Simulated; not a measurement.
# Which transitions make the dielectric constant of AgCl?

AgCl (space group Fm3̄m, No. 225), with a = 5.450 Å. The response was computed with PBEsol, for independent particles, on a mesh of 10 × 10 × 10 k-points with the bands interpolated in between, with Gaussian lines of 0.17 eV full width.

All transitions between bands add to the electrons' share of the dielectric constant, ε∞, each weighted by the inverse of its energy.

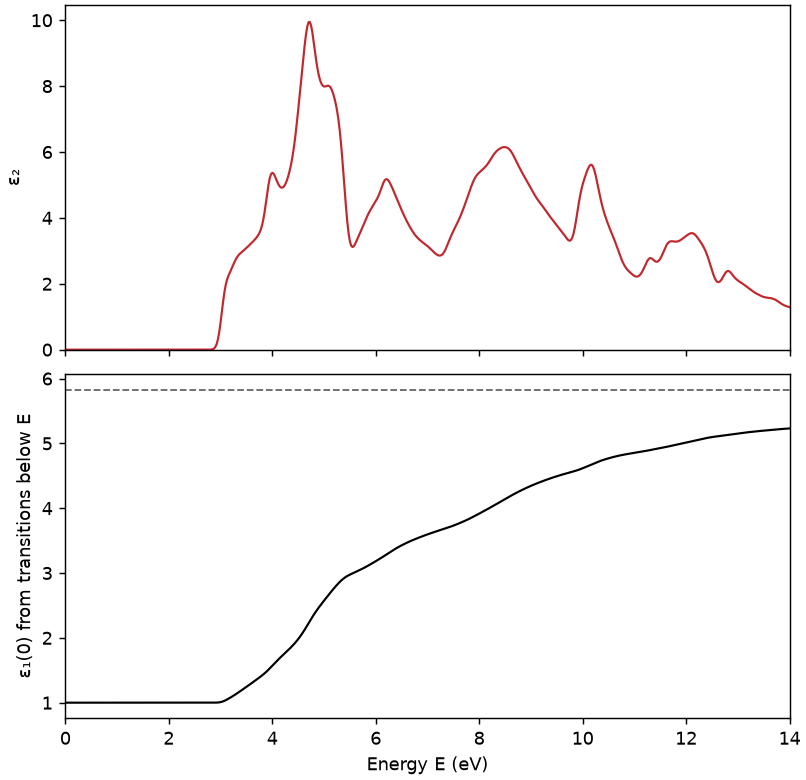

The lower curve adds up the transitions by ε₁(0) = 1 + (2/π) ∫ ε₂(E)/E dE, from zero to the energy on the axis. The dashed line marks where the run's own curve of ε₁ starts, 5.83. Half of what exceeds 1 is reached at 6.5 eV; transitions above 8 eV add 1.91. The integral ends at 5.23; the missing 0.60 belongs to transitions beyond the plot. Weighted with E instead of 1/E, the same integral counts electrons: up to 14 eV it comes to 6.4 electrons for each AgCl.

Local fields, left out here, as a rule lower ε∞. Excitons are missing, so measured absorption is stronger near its onset. PBEsol as a rule gives too small a gap, and with it too large a dielectric constant.

Cost of the run (SCF, optical response and bands, PBEsol, AgCl, 2 atoms, k-mesh 7×7×7, cutoff 420 eV, dense mesh 10×10×10): 6.1 s of wall time on 4 threads of Arm Neoverse V2, shared host.
